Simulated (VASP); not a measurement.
System: InSe, space group P6_3/mmc.

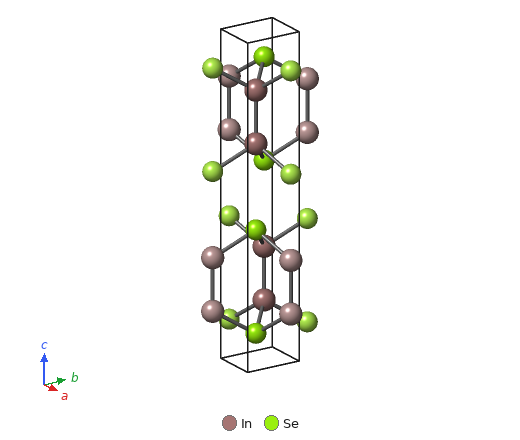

The structure (indium brown, selenium green). Some periodic images of atoms are drawn too.

```xyz
8
Lattice="4.0287 0.0000 0.0000 -2.0144 3.4890 0.0000 0.0000 0.0000 17.0109" Properties=species:S:1:pos:R:3 pbc="T T T"
In    2.0144    1.1630   14.1427
In    0.0000    2.3260    5.6373
In    2.0144    1.1630   11.3736
In    0.0000    2.3260    2.8682
Se    2.0144    1.1630    6.9235
Se    0.0000    2.3260   15.4289
Se    2.0144    1.1630    1.5820
Se    0.0000    2.3260   10.0875
```

Computed with VASP 6.6.1: PBEsol; plane waves and PAW (In, Se). Settings: PAW datasets (In, Se), PAW release PBE 64, 7×7×2 k-mesh, ENCUT 300 eV, ISMEAR 0, SIGMA 0.05 eV. Semilocal functionals make the gap too small, so transition levels near the band edges are uncertain.

The database entry behind the starting cell differs from later determinations by our own check (c about 1.7 % long), so it need not match the best structure at ambient conditions.

What does the calculation give for the ionic part of the static dielectric tensor?

With one main axis (hexagonal system), two principal values must be equal and the third, along that axis, is free. The principal values of the ionic part of the static dielectric tensor are 0.61, 3.41 and 3.41.

Ionic part of the static dielectric tensor:

```
3.41 0.00 0.00
0.00 3.41 0.00
0.00 0.00 0.61
```

Measured cost of this study's runs, whether or not they are used above (VASP), all on 4 MPI ranks of Intel Xeon Platinum 8488C (Sapphire Rapids), shared host:

| run | level | formula | atoms | charge | k-mesh | cutoff | wall time |
| --- | --- | --- | --- | --- | --- | --- | --- |
| cell relaxation | PBEsol | InSe | 8 | 0 | 5×5×2 | 350 eV | 2.5 min |
| DFPT phonons and dielectric response | PBEsol | InSe | 8 | 0 | 7×7×2 | 300 eV | 6.3 min |
| SCF | PBEsol | InSe | 32 | 0 | 2×2×1 | 300 eV | 29 s |
| cell relaxation | PBEsol, spin-polarised | Fe | 1 | 0 | 13×13×13 | 300 eV | 10 s |
| cell relaxation | PBEsol | In | 1 | 0 | 11×11×11 | 300 eV | 10 s |
| cell relaxation | PBEsol | Se | 3 | 0 | 7×7×6 | 300 eV | 44 s |
| relaxation of atoms | PBEsol, spin-polarised | In15FeSe16 | 32 | 0 | 2×2×1 | 300 eV | 14 min |
| relaxation of atoms | PBEsol, spin-polarised | In15FeSe16 | 32 | -1 | 2×2×1 | 300 eV | 10 min |
| relaxation of atoms | PBEsol, spin-polarised | In15FeSe16 | 32 | -2 | 2×2×1 | 300 eV | 12 min |

[Lines on the potential files, build, host, timing and source positions are cut from VASP's logs without a mark.]

[Logs are printed without paths, hosts, clocks, repeated set-up lines and the standing remarks that a program may print on its own settings, such as how far it seeks lower states.]

[Hosts, paths, dates, database ids (printed as entryN), source tags and the programs' standing remarks are cut or masked in the printed files.]

[Runs that stopped without an error message from VASP are left out.]

[In band tables of VASP the shares of atoms and orbitals are scaled to a sum of 1 inside the atoms' spheres.]
